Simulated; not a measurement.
# CH₄CdS: single points with varied inputs

Aim: run CH₄CdS under a spread of inputs, and see what each costs and gives.

Computed with an electronic-structure code, Gaussian basis. Level: the settings change from run to run.

1 further run of the same task is left out (it didn't finish).

## Step 1: The molecule

The structure was relaxed beforehand with PBE0-D4 in a triple-zeta def2 set. Cd takes a core potential in def2 sets; no spin-orbit term is included.

SMILES `[CH3][Cd][SH]`, 7 atoms, charge 0, spin multiplicity 1.

Atoms are counted from 1 here; the program's logs count them from 0.

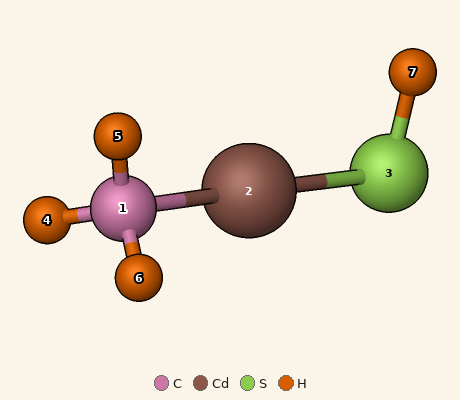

The geometry (carbon pink, cadmium brown, sulfur green, hydrogen orange); atoms are numbered from 1 in the order of the file.

## Step 2: SVWN5/STO-3G

This run has finite nuclei.

Input file in.yaml:

```yaml
crystal:
  periodic: [false, false, false]
  atoms:
    - {symbol: C, position_ang: [-1.090301, 0.792029, -0.479992]}
    - {symbol: Cd, position_ang: [0.361328, -0.436020, 0.422434]}
    - {symbol: S, position_ang: [1.961970, -1.813819, 1.456520]}
    - {symbol: H, position_ang: [-1.975412, 0.204421, -0.725445]}
    - {symbol: H, position_ang: [-0.688497, 1.227220, -1.395781]}
    - {symbol: H, position_ang: [-1.372716, 1.596278, 0.200035]}
    - {symbol: H, position_ang: [2.864830, -1.638310, 0.476532]}
basis:
  gaussian: {orbitals: STO-3G, nuclear_model: gaussian}
hamiltonian: {xc: {name: SVWN5}}
output: {forces: true}
```

Started as:

```console
dft run in.yaml --threads 2 --pin off --events-out ev --progress --plain --max-ram 32768MiB --backend cpu
```

Output:

```text
Functional definition: SVWN5
  name "SVWN5"
  cite "Dirac, Proc. Camb. Phil. Soc. 26, 376 (1930) doi:10.1017/S0305004100016108"
  cite "Slater, Phys. Rev. 81, 385 (1951) doi:10.1103/PhysRev.81.385"
  cite "Vosko, Wilk & Nusair, Can. J. Phys. 58, 1200 (1980) doi:10.1139/p80-159"
  exchange = slater_x
  correlation = vwn5_c
578 factors; integrals over basis functions are off by at most 3.4e-4 eV
mean field evaluation 1: about -158912.2525 eV, gradient 3.7e1 eV
mean field evaluation 2: about -158902.3530 eV, gradient 6.1e1 eV
mean field evaluation 4: about -158917.1727 eV, gradient 7.2e0 eV
mean field evaluation 8: about -158917.3126 eV, gradient 8.6e-2 eV
mean field -158917.31262562 eV, -5840.1035209681 hartree, gradient 4.0e-5 eV, S^2 0.000000; 0 other end points of the search recorded, 0 dependent functions left out
the calculation of the forces begins
reference -158917.31264624 eV, -5840.1035217258 hartree; 37, 37 occupied and 8, 8 virtual orbitals, 578 factors
Total energy: -158917.31264624 eV, -5840.1035217258 hartree
Atom 0 at    -1.090301     0.792029    -0.479992 Å, force     2.633693    -2.240834     1.655312 eV/Å
Atom 1 at     0.361328    -0.436020     0.422434 Å, force    -0.037393     0.066902    -0.078814 eV/Å
Atom 2 at     1.961970    -1.813819     1.456520 Å, force    -2.566607     1.654080    -0.747126 eV/Å
Atom 3 at    -1.975412     0.204421    -0.725445 Å, force    -0.319327    -0.102935    -0.111851 eV/Å
Atom 4 at    -0.688497     1.227220    -1.395781 Å, force     0.055426     0.171322    -0.293900 eV/Å
Atom 5 at    -1.372716     1.596278     0.200035 Å, force    -0.150804     0.283772     0.146608 eV/Å
Atom 6 at     2.864830    -1.638310     0.476532 Å, force     0.385013     0.167693    -0.570229 eV/Å
Dipole moment:     0.015768     0.088118    -0.156390 e Å
```

It took 1.7 s on 2 threads, shared host.

Largest force 3.834 eV/Å, dipole 0.87 D.

## Step 3: wB97X/STO-3G

Options: charge +1, multiplicity 2, high accuracy, the search for lower states set to full.

Edit in.yaml of step 2 so:

```diff
@@ -11,4 +11,8 @@
 basis:
-  gaussian: {orbitals: STO-3G, nuclear_model: gaussian}
-hamiltonian: {xc: {name: SVWN5}}
+  gaussian: {orbitals: STO-3G}
+total_charge: 1
+magnetization: {spin_polarized: true, initial_magnetization: 1}
+hamiltonian: {xc: {name: wB97X}}
+accuracy: high
+scf: {lower_state_search: full}
 output: {forces: true}
```

Same command.

Output:

```text
Functional definition: wB97X
  name "wB97X"
  cite "Chai & Head-Gordon, J. Chem. Phys. 128, 084106 (2008) doi:10.1063/1.2834918"
  cite "Becke, J. Chem. Phys. 107, 8554 (1997) doi:10.1063/1.475007"
  parameter omega = 0.3/bohr
  parameter cx = 0.157706
  parameter cx1 = 0.726479
  parameter cx2 = 1.04760
  parameter cx3 = -5.70635
  parameter cx4 = 13.2794
  parameter css1 = -4.33879
  parameter css2 = 18.2308
  parameter css3 = -31.7430
  parameter css4 = 17.2901
  parameter cos1 = 2.37031
  parameter cos2 = -11.3995
  parameter cos3 = 6.58405
  parameter cos4 = -3.78132
  # The coefficients of nought are those of the uniform gas.
  exchange = spin_sum(e_x_unif_sr(omega)*poly(b97_u_x, 1 - cx, cx1, cx2, cx3, cx4)) + cx*exact_x_sr(omega)
      + exact_x_lr(omega)
  correlation = spin_sum(e_c_pw_same_spin*poly(b97_u_same, 1, css1, css2, css3, css4))
      + integral(e_c_pw_opposite_spin*poly(b97_u_opposite, 1, cos1, cos2, cos3, cos4))
855 factors; integrals over basis functions are off by at most 9.6e-9 eV
211 factors; integrals over basis functions are off by at most 2.2e-9 eV
mean field evaluation 1: about -159107.0983 eV, gradient 2.7e1 eV
mean field evaluation 2: about -159107.0802 eV, gradient 2.7e1 eV
mean field evaluation 4: about -159113.0996 eV, gradient 3.0e0 eV
mean field evaluation 8: about -159113.3301 eV, gradient 3.5e-1 eV
mean field evaluation 16: about -159113.3385 eV, gradient 5.9e-4 eV
mean field evaluation 32: about -159113.3385 eV, gradient 2.5e-7 eV
mean field evaluation 64: about -159113.3366 eV, gradient 2.7e-1 eV
mean field evaluation 96: about -159112.0728 eV, gradient 6.2e-1 eV
mean field evaluation 128: about -159113.3385 eV, gradient 8.2e-3 eV
mean field evaluation 160: about -159113.3341 eV, gradient 2.6e-1 eV
mean field evaluation 192: about -159113.2663 eV, gradient 1.7e0 eV
mean field -159113.33852452 eV, -5847.3073398818 hartree, gradient 3.6e-8 eV, S^2 0.752703; 10 other end points of the search recorded, 0 dependent functions left out
the calculation of the forces begins
reference -159113.33852255 eV, -5847.3073398094 hartree; 37, 36 occupied and 8, 9 virtual orbitals, 855 factors
Total energy: -159113.33852255 eV, -5847.3073398094 hartree
Atom 0 at    -1.090301     0.792029    -0.479992 Å, force     2.148638    -1.732447     1.211025 eV/Å
Atom 1 at     0.361328    -0.436020     0.422434 Å, force    -1.565085     1.174022    -0.729759 eV/Å
Atom 2 at     1.961970    -1.813819     1.456520 Å, force    -0.974062     0.337386     0.193129 eV/Å
Atom 3 at    -1.975412     0.204421    -0.725445 Å, force    -0.208292    -0.067097    -0.058515 eV/Å
Atom 4 at    -0.688497     1.227220    -1.395781 Å, force    -0.006758     0.122875    -0.183843 eV/Å
Atom 5 at    -1.372716     1.596278     0.200035 Å, force    -0.104498     0.171429     0.102068 eV/Å
Atom 6 at     2.864830    -1.638310     0.476532 Å, force     0.710058    -0.006168    -0.534106 eV/Å
Dipole moment:     0.770031    -0.488865     0.211983 e Å
```

It took 96 s on 2 threads, shared host; peak memory 0.74 GiB.

Largest force 3.014 eV/Å, ⟨S²⟩ 0.753.

## Step 4: revPBE0/STO-3G

This run has unrestricted orbitals, atoms shaken by 0.08 Å, D3(BJ) dispersion.

Input file in.yaml:

```yaml
crystal:
  periodic: [false, false, false]
  atoms:
    - {symbol: C, position_ang: [-1.035292, 0.820350, -0.535956]}
    - {symbol: Cd, position_ang: [0.358039, -0.518626, 0.427998]}
    - {symbol: S, position_ang: [2.020155, -1.808560, 1.535041]}
    - {symbol: H, position_ang: [-1.943612, 0.256890, -0.766267]}
    - {symbol: H, position_ang: [-0.656336, 1.148562, -1.378167]}
    - {symbol: H, position_ang: [-1.489177, 1.595311, 0.194923]}
    - {symbol: H, position_ang: [2.840297, -1.798250, 0.496198]}
basis:
  gaussian: {orbitals: STO-3G}
magnetization: {spin_polarized: true, initial_magnetization: 0}
hamiltonian: {xc: {name: revPBE0}, dispersion: d3bj}
output: {forces: true}
```

The command is unchanged.

Output:

```text
Functional definition: revPBE0
  name "revPBE0"
  cite "Zhang & Yang, Phys. Rev. Lett. 80, 890 (1998) doi:10.1103/PhysRevLett.80.890"
  cite "Adamo & Barone, J. Chem. Phys. 110, 6158 (1999) doi:10.1063/1.478522"
  cite "Perdew, Burke & Ernzerhof, Phys. Rev. Lett. 77, 3865 (1996) doi:10.1103/PhysRevLett.77.3865"
  parameter a = 0.25
  parameter kappa = 1.245
  parameter beta = 0.06672455060314922
  exchange = (1 - a)*pbe_x(kappa = kappa, mu = beta*pi^2/3) + a*exact_x
  correlation = pbe_c(beta = beta)
578 factors; integrals over basis functions are off by at most 3.0e-4 eV
mean field evaluation 1: about -159109.9088 eV, gradient 1.4e1 eV
mean field evaluation 2: about -159110.0985 eV, gradient 1.3e1 eV
mean field evaluation 4: about -159111.3971 eV, gradient 2.1e-1 eV
mean field evaluation 8: about -159111.3657 eV, gradient 1.2e-3 eV
mean field -159111.36568271 eV, -5847.2348392825 hartree, gradient 3.3e-5 eV, S^2 0.000000; 0 other end points of the search recorded, 0 dependent functions left out
the calculation of the forces begins
reference -159111.36570255 eV, -5847.2348400113 hartree; 37, 37 occupied and 8, 8 virtual orbitals, 578 factors
Total energy: -159111.64459650 eV, -5847.2450891752 hartree
Atom 0 at    -1.035292     0.820350    -0.535956 Å, force    -2.430213    -3.570986     8.481414 eV/Å
Atom 1 at     0.358039    -0.518626     0.427998 Å, force     0.272754     0.511745     0.080346 eV/Å
Atom 2 at     2.020155    -1.808560     1.535041 Å, force    -2.521325     1.243278    -0.218991 eV/Å
Atom 3 at    -1.943612     0.256890    -0.766267 Å, force     0.056467    -0.457662    -0.464176 eV/Å
Atom 4 at    -0.656336     1.148562    -1.378167 Å, force     2.311212     2.969328    -5.277167 eV/Å
Atom 5 at    -1.489177     1.595311     0.194923 Å, force     1.686778    -0.763538    -1.657564 eV/Å
Atom 6 at     2.840297    -1.798250     0.496198 Å, force     0.624326     0.067833    -0.943861 eV/Å
Dipole moment:    -0.070659     0.031611    -0.177741 e Å
```

Run time: 2.1 s. Hardware: 2 threads, shared host.

Largest force 9.518 eV/Å, dipole 0.93 D, ⟨S²⟩ 0.000.

## Step 5: PBE0-DH/def2-TZVP

This run has the search for lower states set to off.

Input file in.yaml:

```yaml
crystal:
  periodic: [false, false, false]
  atoms:
    - {symbol: C, position_ang: [-1.090301, 0.792029, -0.479992]}
    - {symbol: Cd, position_ang: [0.361328, -0.436020, 0.422434]}
    - {symbol: S, position_ang: [1.961970, -1.813819, 1.456520]}
    - {symbol: H, position_ang: [-1.975412, 0.204421, -0.725445]}
    - {symbol: H, position_ang: [-0.688497, 1.227220, -1.395781]}
    - {symbol: H, position_ang: [-1.372716, 1.596278, 0.200035]}
    - {symbol: H, position_ang: [2.864830, -1.638310, 0.476532]}
basis:
  gaussian: {orbitals: def2-TZVP}
hamiltonian: {xc: {name: PBE0-DH}}
scf: {lower_state_search: off}
output: {forces: true}
```

Launched as before.

Output:

```text
Functional definition: PBE0-DH
  name "PBE0-DH"
  cite "Brémond & Adamo, J. Chem. Phys. 135, 024106 (2011) doi:10.1063/1.3604569"
  cite "Perdew, Burke & Ernzerhof, Phys. Rev. Lett. 77, 3865 (1996) doi:10.1103/PhysRevLett.77.3865"
  parameter a = 1/2
  parameter c = 1/8
  exchange = (1 - a)*pbe_x + a*exact_x
  correlation = (1 - c)*pbe_c + c*(mp2_os + mp2_ss)
these checks for a lower state are left out or cut short: starts, cluster_reference, orbital_swaps, neighbouring_geometries, increment
987 factors; integrals over basis functions are off by at most 1.1e-3 eV
mean field evaluation 1: about -16488.8634 eV, gradient 4.5e1 eV
mean field evaluation 2: about -16489.0155 eV, gradient 4.5e1 eV
mean field evaluation 4: about -16493.7249 eV, gradient 4.5e0 eV
mean field evaluation 8: about -16493.7616 eV, gradient 2.3e-1 eV
mean field evaluation 16: about -16493.7618 eV, gradient 1.3e-4 eV
mean field -16493.76178779 eV, -606.1345658279 hartree, gradient 5.2e-6 eV, S^2 0.000000; 0 other end points of the search recorded, 0 dependent functions left out
6 core orbitals not correlated: weight in the atoms' cores, before any rotation towards them, 1.000 or more for the frozen orbitals, at most 0.000 for the correlated occupied ones
reference -16493.76180746 eV, -606.1345665507 hartree; 17, 17 occupied and 109, 109 virtual orbitals, 987 factors
second order -28.08912965 eV of doubles, -0.00000000 eV of singles
the calculation of the forces begins
Total energy: -16497.27294866 eV, -606.2635986101 hartree
Atom 0 at    -1.090301     0.792029    -0.479992 Å, force     0.034558    -0.024764     0.014942 eV/Å
Atom 1 at     0.361328    -0.436020     0.422434 Å, force    -0.019931     0.010273    -0.001700 eV/Å
Atom 2 at     1.961970    -1.813819     1.456520 Å, force     0.030657     0.081000    -0.156377 eV/Å
Atom 3 at    -1.975412     0.204421    -0.725445 Å, force     0.082223     0.070365     0.020731 eV/Å
Atom 4 at    -0.688497     1.227220    -1.395781 Å, force    -0.053105    -0.036721     0.089575 eV/Å
Atom 5 at    -1.372716     1.596278     0.200035 Å, force     0.018572    -0.076710    -0.076888 eV/Å
Atom 6 at     2.864830    -1.638310     0.476532 Å, force    -0.092974    -0.023442     0.109717 eV/Å
Dipole moment:    -0.208551     0.284350    -0.306612 e Å
Checks for a lower state left out: starts, cluster_reference, orbital_swaps, neighbouring_geometries, increment
```

Run time: 14 s. Hardware: 2 threads, shared host.

Largest force 0.179 eV/Å, dipole 2.24 D.

[end of part 1 of 2]
